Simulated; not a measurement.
# C2H4AlNO: one molecule under many settings

Aim: run C2H4AlNO under a spread of inputs, and see what each costs and gives.

Program: an electronic-structure code, Gaussian basis. Level of theory: the settings change from run to run. These are calculated values, not measurements.

## (1) The geometry

An earlier PBE0-D4 in a triple-zeta def2 set relaxation fixed the geometry.

SMILES `N=C=C[O][AlH2]`, 9 atoms, charge 0, spin multiplicity 1.

Atoms are counted from 1 here; the program's logs count them from 0.

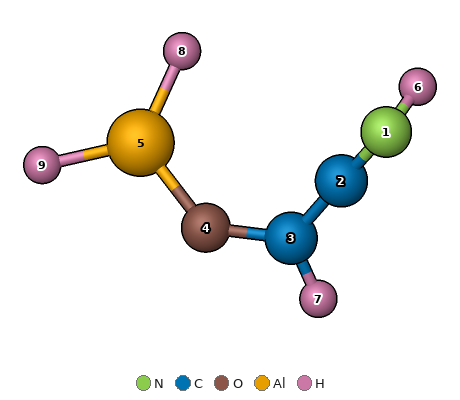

The geometry (nitrogen green, carbon blue, oxygen brown, aluminium amber, hydrogen pink); atoms are numbered from 1 in the order of the file.

As a file:

```xyz
9
charge 0, multiplicity 1
N     0.4905    2.1416   -0.9642
C     0.7005    0.9461   -0.7937
C     1.0530   -0.2856   -0.5040
O     0.5170   -1.0273    0.4979
Al   -0.9962   -1.1021    1.2691
H    -0.2568    2.3488   -1.6295
H     1.8261   -0.7638   -1.0954
H    -2.1745   -0.2033    0.7193
H    -1.0711   -2.1006    2.4833
```

## (2) PBE/def2-TZVPP

Options: the search for lower states set to off.

in.yaml

```yaml
crystal:
  periodic: [false, false, false]
  atoms:
    - {symbol: N, position_ang: [0.490492, 2.141569, -0.964151]}
    - {symbol: C, position_ang: [0.700463, 0.946123, -0.793676]}
    - {symbol: C, position_ang: [1.052988, -0.285550, -0.503990]}
    - {symbol: O, position_ang: [0.517037, -1.027277, 0.497902]}
    - {symbol: Al, position_ang: [-0.996164, -1.102070, 1.269056]}
    - {symbol: H, position_ang: [-0.256789, 2.348795, -1.629469]}
    - {symbol: H, position_ang: [1.826126, -0.763847, -1.095363]}
    - {symbol: H, position_ang: [-2.174534, -0.203312, 0.719348]}
    - {symbol: H, position_ang: [-1.071118, -2.100631, 2.483343]}
basis:
  gaussian: {orbitals: def2-TZVPP}
hamiltonian: {xc: {name: PBE}}
scf: {lower_state_search: off}
```

On the command line:

```bash
> dft run in.yaml --threads 2 --pin off --events-out ev --progress --plain --max-ram 4352MiB
```

The log of the run:

```text
Functional definition: PBE
  name "PBE"
  cite "Perdew, Burke & Ernzerhof, Phys. Rev. Lett. 77, 3865 (1996) doi:10.1103/PhysRevLett.77.3865"
  parent pbe
  parameter kappa = 0.804
  parameter beta = 0.06672455060314922
  exchange = pbe_x(kappa = kappa, mu = beta*pi^2/3)
  correlation = pbe_c(beta = beta)
these checks for a lower state are left out or cut short: stability, starts, cluster_reference, orbital_swaps, neighbouring_geometries, increment
1171 factors; their error is unknown
mean field evaluation 1: about -12253.2127 eV, gradient 7.4e1 eV
mean field evaluation 2: about -12201.3730 eV, gradient 1.6e2 eV
mean field evaluation 4: about -12263.4349 eV, gradient 1.9e1 eV
mean field evaluation 8: about -12264.1883 eV, gradient 5.7e-1 eV
mean field evaluation 16: about -12264.1715 eV, gradient 1.5e-4 eV
mean field -12264.17148575 eV, -450.6999891472 hartree, gradient 8.0e-7 eV, S^2 0.000000; 0 other end points of the search recorded, 0 dependent functions left out
reference -12264.17153181 eV, -450.6999908400 hartree; 22, 22 occupied and 200, 200 virtual orbitals, 1171 factors
Total energy: -12264.17153181 eV, -450.6999908400 hartree
Checks for a lower state left out: stability, starts, cluster_reference, orbital_swaps, neighbouring_geometries, increment
```

Wall time 1.4 s (2 threads of Arm Neoverse V2, shared host).

## (3) PBE0-DH/aug-cc-pVDZ

in.yaml: that of step 2 with these lines changed.

```diff
@@ -13,4 +13,3 @@
 basis:
-  gaussian: {orbitals: def2-TZVPP}
-hamiltonian: {xc: {name: PBE}}
-scf: {lower_state_search: off}
+  gaussian: {orbitals: aug-cc-pVDZ}
+hamiltonian: {xc: {name: PBE0-DH}}
```

Same command.

The log of the run:

```text
Functional definition: PBE0-DH
  name "PBE0-DH"
  cite "Brémond & Adamo, J. Chem. Phys. 135, 024106 (2011) doi:10.1063/1.3604569"
  cite "Perdew, Burke & Ernzerhof, Phys. Rev. Lett. 77, 3865 (1996) doi:10.1103/PhysRevLett.77.3865"
  parameter a = 1/2
  parameter c = 1/8
  exchange = (1 - a)*pbe_x + a*exact_x
  correlation = (1 - c)*pbe_c + c*(mp2_os + mp2_ss)
1534 factors; integrals over basis functions are off by at most 6.6e-4 eV
mean field evaluation 1: about -12253.6989 eV, gradient 5.0e1 eV
mean field evaluation 2: about -12253.7264 eV, gradient 5.0e1 eV
mean field evaluation 4: about -12258.6429 eV, gradient 8.7e0 eV
mean field evaluation 8: about -12258.7949 eV, gradient 9.5e-1 eV
mean field evaluation 16: about -12258.7971 eV, gradient 2.5e-4 eV
mean field -12258.79710079 eV, -450.5024841430 hartree, gradient 8.4e-6 eV, S^2 0.000000; 0 other end points of the search recorded, 0 dependent functions left out
9 core orbitals not correlated: weight in the atoms' cores, before any rotation towards them, 1.000 or more for the frozen orbitals, at most 0.000 for the correlated occupied ones
reference -12258.79713873 eV, -450.5024855371 hartree; 13, 13 occupied and 133, 133 virtual orbitals, 1534 factors
second order -23.72100735 eV of doubles, -0.00000000 eV of singles
Total energy: -12261.76226464 eV, -450.6114519047 hartree
```

Wall time 5.5 s (2 threads of Arm Neoverse V2, shared host); peak memory 0.39 GiB.

## (4) SPW92/cc-pVDZ

This run has atoms shaken by 0.03 Å, high accuracy.

in.yaml

```yaml
crystal:
  periodic: [false, false, false]
  atoms:
    - {symbol: N, position_ang: [0.498151, 2.149406, -1.001659]}
    - {symbol: C, position_ang: [0.699405, 0.947757, -0.843019]}
    - {symbol: C, position_ang: [1.077332, -0.295630, -0.512422]}
    - {symbol: O, position_ang: [0.568609, -1.004743, 0.451212]}
    - {symbol: Al, position_ang: [-0.997912, -1.081897, 1.257518]}
    - {symbol: H, position_ang: [-0.261988, 2.330646, -1.653633]}
    - {symbol: H, position_ang: [1.826456, -0.770097, -1.031937]}
    - {symbol: H, position_ang: [-2.188130, -0.164934, 0.754064]}
    - {symbol: H, position_ang: [-1.070556, -2.086154, 2.415966]}
basis:
  gaussian: {orbitals: cc-pVDZ}
hamiltonian: {xc: {name: SPW92}}
accuracy: high
output: {forces: true}
```

Same command.

The log of the run:

```text
Functional definition: SPW92
  name "SPW92"
  cite "Dirac, Proc. Camb. Phil. Soc. 26, 376 (1930) doi:10.1017/S0305004100016108"
  cite "Slater, Phys. Rev. 81, 385 (1951) doi:10.1103/PhysRev.81.385"
  cite "Perdew & Wang, Phys. Rev. B 45, 13244 (1992) doi:10.1103/PhysRevB.45.13244"
  exchange = slater_x
  correlation = pw_c
2151 factors; integrals over basis functions are off by at most 3.5e-9 eV
mean field evaluation 1: about -12187.5153 eV, gradient 6.3e1 eV
mean field evaluation 2: about -12140.7402 eV, gradient 1.5e2 eV
mean field evaluation 4: about -12195.9472 eV, gradient 1.4e1 eV
mean field evaluation 8: about -12196.3669 eV, gradient 4.9e-1 eV
mean field evaluation 16: about -12196.3612 eV, gradient 4.6e-5 eV
mean field -12196.36116989 eV, -448.2080060029 hartree, gradient 9.3e-8 eV, S^2 0.000000; 0 other end points of the search recorded, 0 dependent functions left out
the calculation of the forces begins
reference -12196.36117368 eV, -448.2080061423 hartree; 22, 22 occupied and 72, 72 virtual orbitals, 2151 factors
Total energy: -12196.36117368 eV, -448.2080061423 hartree
Atom 0 at     0.498151     2.149406    -1.001659 Å, force     0.450071     0.482396     0.487336 eV/Å
Atom 1 at     0.699405     0.947757    -0.843019 Å, force     0.473764    -1.271842     0.289480 eV/Å
Atom 2 at     1.077332    -0.295630    -0.512422 Å, force    -1.315658     3.116151    -0.344891 eV/Å
Atom 3 at     0.568609    -1.004743     0.451212 Å, force    -1.723696    -1.484733     2.354813 eV/Å
Atom 4 at    -0.997912    -1.081897     1.257518 Å, force     0.470240     0.410328    -0.648193 eV/Å
Atom 5 at    -0.261988     2.330646    -1.653633 Å, force    -0.747832     0.375000    -0.713377 eV/Å
Atom 6 at     1.826456    -0.770097    -1.031937 Å, force     2.416633    -1.245533    -1.886680 eV/Å
Atom 7 at    -2.188130    -0.164934     0.754064 Å, force    -0.095975     0.179469    -0.158095 eV/Å
Atom 8 at    -1.070556    -2.086154     2.415966 Å, force     0.072453    -0.561235     0.619606 eV/Å
Dipole moment:    -0.280031    -0.104580    -0.174787 e Å
```

Wall time 3.4 s (2 threads of Arm Neoverse V2, shared host); peak memory 0.25 GiB.

Largest force 3.400 eV/Å, dipole 1.66 D.

## (5) HSE06/def2-TZVPP

This run has multiplicity 3.

in.yaml

```yaml
crystal:
  periodic: [false, false, false]
  atoms:
    - {symbol: N, position_ang: [0.490492, 2.141569, -0.964151]}
    - {symbol: C, position_ang: [0.700463, 0.946123, -0.793676]}
    - {symbol: C, position_ang: [1.052988, -0.285550, -0.503990]}
    - {symbol: O, position_ang: [0.517037, -1.027277, 0.497902]}
    - {symbol: Al, position_ang: [-0.996164, -1.102070, 1.269056]}
    - {symbol: H, position_ang: [-0.256789, 2.348795, -1.629469]}
    - {symbol: H, position_ang: [1.826126, -0.763847, -1.095363]}
    - {symbol: H, position_ang: [-2.174534, -0.203312, 0.719348]}
    - {symbol: H, position_ang: [-1.071118, -2.100631, 2.483343]}
basis:
  gaussian: {orbitals: def2-TZVPP}
magnetization: {spin_polarized: true, initial_magnetization: 2}
hamiltonian: {xc: {name: HSE06}}
output: {forces: true}
```

The command is unchanged.

The log of the run:

```text
Functional definition: HSE06
  name "HSE06"
  cite "Heyd, Scuseria & Ernzerhof, J. Chem. Phys. 118, 8207 (2003) doi:10.1063/1.1564060"
  cite "Krukau, Vydrov, Izmaylov & Scuseria, J. Chem. Phys. 125, 224106 (2006) doi:10.1063/1.2404663"
  cite "Heyd & Scuseria, J. Chem. Phys. 120, 7274 (2004) doi:10.1063/1.1668634"
  cite "Ernzerhof & Perdew, J. Chem. Phys. 109, 3313 (1998) doi:10.1063/1.476928"
  cite "Perdew, Burke & Ernzerhof, Phys. Rev. Lett. 77, 3865 (1996) doi:10.1103/PhysRevLett.77.3865"
  parent pbe
  parameter a = 0.25
  parameter omega = 0.11/bohr
  # The whole range is PBE's own exchange, as in plane waves. The composition of these papers is wPBEh.
  exchange = pbe_x - a*pbe_x_sr(omega) + a*exact_x_sr(omega)
  correlation = pbe_c
1202 factors; their error is unknown
111 factors; integrals over basis functions are off by at most 5.6e-7 eV
mean field evaluation 1: about -12253.8453 eV, gradient 4.3e1 eV
mean field evaluation 2: about -12236.7214 eV, gradient 7.0e1 eV
mean field evaluation 4: about -12260.9472 eV, gradient 9.9e0 eV
mean field evaluation 8: about -12261.3522 eV, gradient 2.2e-1 eV
mean field evaluation 16: about -12261.3776 eV, gradient 4.9e-3 eV
mean field evaluation 32: about -12261.2715 eV, gradient 1.2e0 eV
mean field -12261.37758607 eV, -450.5973152280 hartree, gradient 3.4e-5 eV, S^2 2.010031; 3 other end points of the search recorded, 0 dependent functions left out
the calculation of the forces begins
reference -12261.37763419 eV, -450.5973169961 hartree; 23, 21 occupied and 199, 201 virtual orbitals, 1202 factors
Total energy: -12261.37763419 eV, -450.5973169961 hartree
Atom 0 at     0.490492     2.141569    -0.964151 Å, force    -1.430619     1.882306    -1.407237 eV/Å
Atom 1 at     0.700463     0.946123    -0.793676 Å, force     0.168574    -0.454745     0.675571 eV/Å
Atom 2 at     1.052988    -0.285550    -0.503990 Å, force     0.133376    -1.217223     0.573880 eV/Å
Atom 3 at     0.517037    -1.027277     0.497902 Å, force     1.125670    -0.307590    -0.869171 eV/Å
Atom 4 at    -0.996164    -1.102070     1.269056 Å, force    -0.573058     0.235711     0.300484 eV/Å
Atom 5 at    -0.256789     2.348795    -1.629469 Å, force     0.438178     0.786898     0.435677 eV/Å
Atom 6 at     1.826126    -0.763847    -1.095363 Å, force     0.198753    -0.818884     0.277651 eV/Å
Atom 7 at    -2.174534    -0.203312     0.719348 Å, force    -0.040055    -0.105409     0.018377 eV/Å
Atom 8 at    -1.071118    -2.100631     2.483343 Å, force    -0.020819    -0.001065    -0.005233 eV/Å
Dipole moment:    -0.225112    -0.264680    -0.132519 e Å
```

Wall time 13 s (2 threads of Arm Neoverse V2, shared host); peak memory 0.68 GiB.

Largest force 2.751 eV/Å, dipole 1.79 D, ⟨S²⟩ 2.010.

(Part 1 of 2 ends here.)
